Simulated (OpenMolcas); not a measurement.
# Cr³⁺ among point charges: CASSCF and CASPT2 levels and susceptibility

How does a field of 6 point charges split the states of Cr³⁺, and what χT follows?

Program: OpenMolcas 26.06. Level of theory: state-averaged CASSCF and CASPT2, spin-orbit coupling by RASSI with atomic mean-field integrals. These are calculated values, not measurements, unless marked.

### 1 The system

```
Species                           : Cr³⁺ (chromium, Z = 24, 21 electrons)
Basis                             : ANO-RCC-VDZP [5s4p2d1f], 34 functions
Scalar Hamiltonian                : DKH2, point nucleus
Inactive shells                   : 1s 2s 2p 3s 3p
Active space                      : 3 electrons in 5 orbitals (3d)
Some configurations of this space : 3d³
Orbitals                          : optimised for each spin and parity, averaged over all roots
```

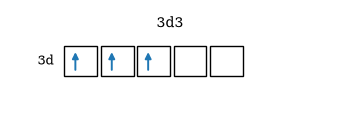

Outer shells as boxes.

The ion sits among 6 point charges of -2 e arranged as an octahedron (Oh), 1.94 Å from the ion.

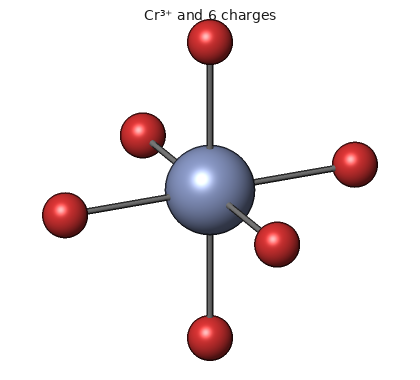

The ion and the point charges (red).

The work runs as a chain of OpenMolcas steps in one folder; each step below is one input file. Labels, J, g values, rates, χT and fits are worked out afterwards by a script from the matrices that RASSI stores. The input lists half of the charges; inversion (Group=XYZ) makes the rest.

### 2 One- and two-electron integrals

The input, a.inp:

```
&GATEWAY
Coord
1

Cr 0.0 0.0 0.0
Basis=ANO-RCC-VDZP
Group=XYZ
NoMove
AngMom=0.0 0.0 0.0
AMFI
XField
3 Angstrom 0
1.940000 0.000000 0.000000 -2.000000
0.000000 1.940000 0.000000 -2.000000
0.000000 0.000000 1.940000 -2.000000
&SEWARD
```

Started as:

```sh
OMP_NUM_THREADS=1 MOLCAS_MEM=1689 MOLCAS_PROJECT=a pymolcas a.inp > a.log
```

What it wrote:

```text
Basis set label: CR.ANO-RCC...5S4P2D1F.

      Electronic valence basis set:
      ------------------
      Associated Effective Charge  24.000000 au
      Associated Actual Charge     24.000000 au
      Nuclear Model: Point charge

      Shell  nPrim  nBasis  Cartesian Spherical Contaminant
         s      21       5        X
         p      15       4        X
         d      10       2                 X
         f       6       1                 X
                  Relativistic Douglas-Kroll-Hess integrals:
                    - DKH order of Hamiltonian: 2
                    - DKH order of Properties : 0
                  Atomic mean-field integrals
```

### 3 CASSCF: quartets of even parity, 10 roots

The input, a.inp:

```
&RASSCF
FileOrb=start.orb
Symmetry=1
Spin=4
nActEl=3 0 0
Inactive=3 6
Ras2=5 0
CIRoot=10 10 1
SDav=10
CIMx=300
Iter=120 100
PrWF=0.3
OrbListing=Nothing
MaxOrb=0
>>> COPY $Project.JobIph JOB001
```

Started as:

```sh
OMP_NUM_THREADS=1 MOLCAS_MEM=1689 MOLCAS_PROJECT=a pymolcas a.inp > a.log
```

start.orb holds the contracted functions of the basis, ordered by shell, or the orbitals of the step before.

What it wrote, shortened:

```text
[...]
      Number of active orbitals                  5
[...]
      Spin quantum number                      1.5
[...]
      Active orbitals                            5   0
[...]
      Number of CSFs                            10
      Number of root(s) required                10
[...]
      Convergence after  8 iterations
[...]
      Natural orbitals and occupation numbers for root  1
      sym 1:   1.000000   1.000000   0.000000   1.000000   0.000000
      Natural orbitals and occupation numbers for root  2
      sym 1:   1.000000   0.948764   0.948764   0.051236   0.051236
      Natural orbitals and occupation numbers for root  3
      sym 1:   0.965015   0.034985   0.965015   1.000000   0.034985
::    RASSCF root number  1 Total energy:  -1057.61619009
::    RASSCF root number  2 Total energy:  -1057.59050438
::    RASSCF root number  3 Total energy:  -1057.59050438
[...]
::    RASSCF root number  7 Total energy:  -1057.57084012
::    RASSCF root number  8 Total energy:  -1057.50475056
::    RASSCF root number  9 Total energy:  -1057.50475056
::    RASSCF root number 10 Total energy:  -1057.50475056
```

### 4 Reference wave functions, doublets of even parity, 40 roots

The input, a.inp:

```
&RASSCF
FileOrb=start.orb
Symmetry=1
Spin=2
nActEl=3 0 0
Inactive=3 6
Ras2=5 0
CIRoot=40 40 1
SDav=40
CIMx=300
Iter=120 100
PrWF=0.3
OrbListing=Nothing
MaxOrb=0
>>> COPY $Project.JobIph JOB002
```

What it wrote, shortened:

```text
[...]
      Number of active orbitals                  5
[...]
      Spin quantum number                      0.5
[...]
      Active orbitals                            5   0
[...]
      Number of CSFs                            40
      Number of root(s) required                40
[...]
      Convergence after  7 iterations
[...]
      Natural orbitals and occupation numbers for root  1
      sym 1:   0.989396   0.966880   0.050991   0.904473   0.088260
      Natural orbitals and occupation numbers for root  2
      sym 1:   0.917770   1.002693   0.088260   0.940286   0.050991
      Natural orbitals and occupation numbers for root  3
      sym 1:   0.946651   0.876522   0.142291   0.962083   0.072453
::    RASSCF root number  1 Total energy:  -1057.52713460
::    RASSCF root number  2 Total energy:  -1057.52713460
::    RASSCF root number  3 Total energy:  -1057.52331515
[...]
::    RASSCF root number 27 Total energy:  -1057.43941668
::    RASSCF root number 28 Total energy:  -1057.43941668
::    RASSCF root number 29 Total energy:  -1057.40855099
::    RASSCF root number 30 Total energy:  -1057.40547045
```

### 5 State interaction with spin-orbit coupling

The input, a.inp:

```
&RASSI
NrOfJobIphs=2 10 40
1 2 3 4 5 6 7 8 9 10
1 2 3 4 5 6 7 8 9 10 11 12 13 14 15 16 17 18 19 20 21 22 23 24 25 26 27
28 29 30 31 32 33 34 35 36 37 38 39 40
IphNames
JOB001
JOB002
EJob
SpinOrbit
DIPRint=1.0
SOCoupling=1000.0
Subsets=2
Property=9
'ANGMOM' 1 'ANGMOM' 2 'ANGMOM' 3 'MLTPL  1' 1 'MLTPL  1' 2 'MLTPL  1' 3
'AMFI' 1 'AMFI' 2 'AMFI' 3
SOProperty=3
'ANGMOM' 1 'ANGMOM' 2 'ANGMOM' 3
```

Started as:

```sh
OMP_NUM_THREADS=1 MOLCAS_MEM=1689 MOLCAS_PROJECT=a pymolcas a.inp > a.log
```

What it wrote:

```text
SPIN-FREE ENERGIES:
  (Shifted by EMIN (a.u.) =      -1057.6161900859)

 SF State       Relative EMIN(au)   Rel lowest level(eV)    D:o, cm**(-1)      L_eff

     1             0.0000000000        0.0000000000              0.0000         3.0
     2             0.0256857094        0.6989437606           5637.3616         3.0
     3             0.0256857094        0.6989437606           5637.3616         3.0
     4             0.0256857094        0.6989437606           5637.3616         3.0
     5             0.0453499662        1.2340354453           9953.1671         3.0
     6             0.0453499662        1.2340354453           9953.1671         3.0
     7             0.0453499662        1.2340354453           9953.1671         3.0
    11             0.0890554877        2.4233232723          19545.4203         4.0
    12             0.0890554877        2.4233232723          19545.4203         4.0
    13             0.0928749318        2.5272556405          20383.6914         4.1
    14             0.0928749318        2.5272556405          20383.6914         4.1
    15             0.0928749318        2.5272556405          20383.6914         4.1
    16             0.1038055479        2.8246928575          22782.6844         4.0
    17             0.1106384184        3.0106247358          24282.3261         3.7
    18             0.1106384184        3.0106247358          24282.3261         3.7
    19             0.1106384184        3.0106247358          24282.3261         3.7
     8             0.1114395226        3.0324238938          24458.1482         1.1
     9             0.1114395226        3.0324238938          24458.1482         1.1
    10             0.1114395226        3.0324238938          24458.1482         1.1
    20             0.1230288519        3.3477856071          27001.7119         4.5
    21             0.1230288519        3.3477856071          27001.7119         4.5
    22             0.1230288519        3.3477856071          27001.7119         4.5
    23             0.1247211999        3.3938367431          27373.1394         3.9
    24             0.1247211999        3.3938367431          27373.1394         3.9
    25             0.1247211999        3.3938367431          27373.1394         3.9
    26             0.1336276022        3.6361922979          29327.8687         3.9
    27             0.1336276022        3.6361922979          29327.8687         3.9
    28             0.1448220955        3.9408099781          31784.7760         3.5
    29             0.1448220955        3.9408099781          31784.7760         3.5
    30             0.1448220955        3.9408099781          31784.7760         3.5
    31             0.1518343938        4.1316243344          33323.7976         4.7
    32             0.1518343938        4.1316243344          33323.7976         4.7
    33             0.1518343938        4.1316243344          33323.7976         4.7
    34             0.1589293939        4.3246891238          34880.9701         3.2
    35             0.1589293939        4.3246891238          34880.9701         3.2
    36             0.1589293939        4.3246891238          34880.9701         3.2
    37             0.1767734089        4.8102495066          38797.2787         3.6
    38             0.1767734089        4.8102495066          38797.2787         3.6
    39             0.2076390961        5.6501476425          45571.5141         3.0
    40             0.2107196311        5.7339732714          46247.6134         3.0
Eigenvalues of complex Hamiltonian:
   -----------------------------------
  (Shifted by EMIN (a.u.) =      -1057.6161900859)

 SO State       Relative EMIN(au)   Rel lowest level(eV)    D:o, cm**(-1)     J-value

     1            -0.0001577279        0.0000000000              0.0000         2.6
     2            -0.0001577279        0.0000000000              0.0000         2.7
     3            -0.0001577279        0.0000000000              0.0000         2.7
     4            -0.0001577279        0.0000000000              0.0000         2.6
     5             0.0250889316        0.6869966026           5541.0013         2.5
     6             0.0250889316        0.6869966026           5541.0013         2.5
     7             0.0254337794        0.6963803891           5616.6866         2.6
     8             0.0254337794        0.6963803891           5616.6866         2.6
     9             0.0254337794        0.6963803891           5616.6866         2.8
    10             0.0254337794        0.6963803891           5616.6866         2.8
    11             0.0257995200        0.7063326969           5696.9574         3.0
    12             0.0257995200        0.7063326968           5696.9574         2.9
    13             0.0257995200        0.7063326968           5696.9574         2.6
    14             0.0257995200        0.7063326968           5696.9574         2.7
    15             0.0259621201        0.7107572732           5732.6440         2.9
    16             0.0259621201        0.7107572732           5732.6440         2.9
    17             0.0443664342        1.2115641712           9771.9241         2.3
    18             0.0443664342        1.2115641712           9771.9241         2.3
    19             0.0445022717        1.2152604996           9801.7370         2.5
    20             0.0445022717        1.2152604996           9801.7370         2.5
    21             0.0445022717        1.2152604996           9801.7370         2.4
    22             0.0445022717        1.2152604996           9801.7370         2.4
    23             0.0460300809        1.2568343043          10137.0523         2.9
    24             0.0460300809        1.2568343043          10137.0523         2.9
    25             0.0460300809        1.2568343043          10137.0523         3.2
    26             0.0460300809        1.2568343043          10137.0523         3.4
    27             0.0469232429        1.2811384810          10333.0787         3.4
    28             0.0469232429        1.2811384810          10333.0787         3.4
    29             0.0888828073        2.4229163940          19542.1386         2.9
    30             0.0888828073        2.4229163940          19542.1386         2.9
    31             0.0888828073        2.4229163940          19542.1386         3.3
    32             0.0888828073        2.4229163940          19542.1386         3.3
    33             0.0926651575        2.5258393867          20372.2686         3.6
    34             0.0926651575        2.5258393867          20372.2686         3.6
    35             0.0926651575        2.5258393868          20372.2686         3.3
    36             0.0926651575        2.5258393868          20372.2686         3.3
    37             0.0932157088        2.5408206504          20493.1006         3.1
    38             0.0932157088        2.5408206504          20493.1006         3.1
    39             0.1040049871        2.8344118698          22861.0735         3.3
    40             0.1040049871        2.8344118698          22861.0735         3.3
    41             0.1101004208        3.0002770694          24198.8665         2.7
Weights of the five most important spin-orbit-free states for each spin-orbit state.

 SO State  Total energy (au)           Spin-free states, spin, and weights
 -------------------------------------------------------------------------------------------------------
    1        -0.000158       1 1.5  0.9949    3 1.5  0.0021    4 1.5  0.0021    2 1.5  0.0005   18 0.5  0.0001
    2        -0.000158       1 1.5  0.9949    2 1.5  0.0026    3 1.5  0.0013    4 1.5  0.0008   17 0.5  0.0001
    3        -0.000158       1 1.5  0.9949    2 1.5  0.0020    4 1.5  0.0016    3 1.5  0.0011   17 0.5  0.0001
    4        -0.000158       1 1.5  0.9949    3 1.5  0.0018    4 1.5  0.0018    2 1.5  0.0012   18 0.5  0.0002
    5         0.025089       2 1.5  0.3328    3 1.5  0.3328    4 1.5  0.3328    7 1.5  0.0005    5 1.5  0.0005
    6         0.025089       3 1.5  0.3328    4 1.5  0.3328    2 1.5  0.3328    7 1.5  0.0005    6 1.5  0.0005
    7         0.025434       4 1.5  0.4529    2 1.5  0.3764    3 1.5  0.1596    1 1.5  0.0046    5 1.5  0.0023
    8         0.025434       4 1.5  0.4389    3 1.5  0.3829    2 1.5  0.1670    1 1.5  0.0046    5 1.5  0.0022
    9         0.025434       3 1.5  0.5072    2 1.5  0.2771    4 1.5  0.2045    1 1.5  0.0046    7 1.5  0.0023
   10         0.025434       2 1.5  0.4980    3 1.5  0.2687    4 1.5  0.2222    1 1.5  0.0046    7 1.5  0.0023
   11         0.025800       4 1.5  0.4860    3 1.5  0.2553    2 1.5  0.2503    7 1.5  0.0032    6 1.5  0.0024
   12         0.025800       4 1.5  0.4537    2 1.5  0.3581    3 1.5  0.1799    7 1.5  0.0033    6 1.5  0.0024
```

These steps: 12 s of run time, 1 thread of Intel Xeon Platinum 8375C at 2.90GHz (Ice Lake), shared host.

States without spin-orbit coupling:

```
state  degeneracy  E (cm-1)  free-ion L (%)
  4A2           1         0         F (100)
  4T2           3      5637         F (100)
  4T1           3      9953          F (98)
   2E           2     19545          G (75)
  2T1           3     20384          G (68)
  2A1           1     22783         G (100)
  2T2           3     24282          G (78)
  4T1           3     24458          P (98)
  2T2           3     27002          H (72)
  2T1           3     27373          H (50)
   2E           2     29328          H (55)
  2T1           3     31785          P (48)
  2T1           3     33324          H (80)
  2T2           3     34881          D (65)
   2E           2     38797          D (46)
  2A2           1     45572         F (100)
  2T2           3     46248          F (96)
  2T1           3     48538          F (95)
   2E           2     69188          D (99)
  2T2           3     71811          D (96)
```

With spin-orbit coupling:

```tsv
E (cm-1)	Degeneracy	Label	2S+1	g
0.0	4	Γ8	4	
5541	2	Γ7	4	2.82 2.82 2.82
5617	4	Γ8	4	
5697	4	Γ8	4	
5733	2	Γ6	4	2.48 2.48 2.48
9772	2	Γ7	4	0.86 0.86 0.86
9802	4	Γ8	4	
10137	4	Γ8	4	
10333	2	Γ6	4	4.44 4.44 4.44
19542	4	Γ8	2	
20372	4	Γ8	2	
20493	2	Γ6	2	0.31 0.31 0.31
22861	2	Γ6	2	2.72 2.72 2.72
24199	2	Γ7	2	1.66 1.66 1.66
24236	2	Γ6	4	2.68 2.68 2.68
24301	4	Γ8	4	
24381	4	Γ8	2	
24628	4	Γ8	4	
24634	2	Γ7	4	2.52 2.52 2.52
26973	4	Γ8	2	
27162	2	Γ7	2	3.02 3.02 3.02
27175	2	Γ6	2	0.88 0.88 0.88
27586	4	Γ8	2	
29387	4	Γ8	2
```

Principal g values are given for doublets only; a zero marks a field direction without first-order Zeeman splitting.

Powder χT (cm³ K/mol): 1.62 at 2 K, 1.62 at 5 K, 1.62 at 10 K, 1.63 at 20 K, 1.64 at 50 K, 1.65 at 100 K, 1.67 at 150 K, 1.69 at 200 K, 1.71 at 250 K, 1.73 at 300 K.

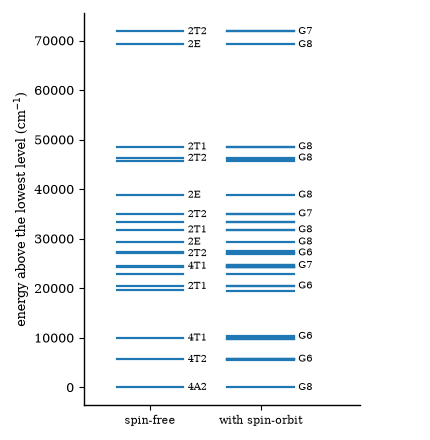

The states in the field without (left) and with (right) spin-orbit coupling.

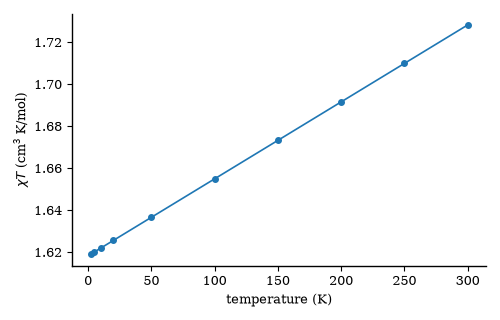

χT against temperature.

Orbitals of the lowest block (energies include the constant potential of the surroundings):

| shell | space | energy (hartree) | mean occupation | ⟨r²⟩ (bohr²) |
| --- | --- | --- | --- | --- |
| 1s | inactive | -220.2554 | 2.000 | 0.00539 |
| 2s | inactive | -24.8431 | 2.000 | 0.100 |
| 2p | inactive | -20.4773 | 6.000 | 0.0824 |
| 3s | inactive | -1.5732 | 2.000 | 0.911 |
| 3p | inactive | -0.2656 | 6.000 | 1.05 |
| 3d | RAS2 |  | 3.000 | 1.56 |

(Continued in part 2 of 2.)
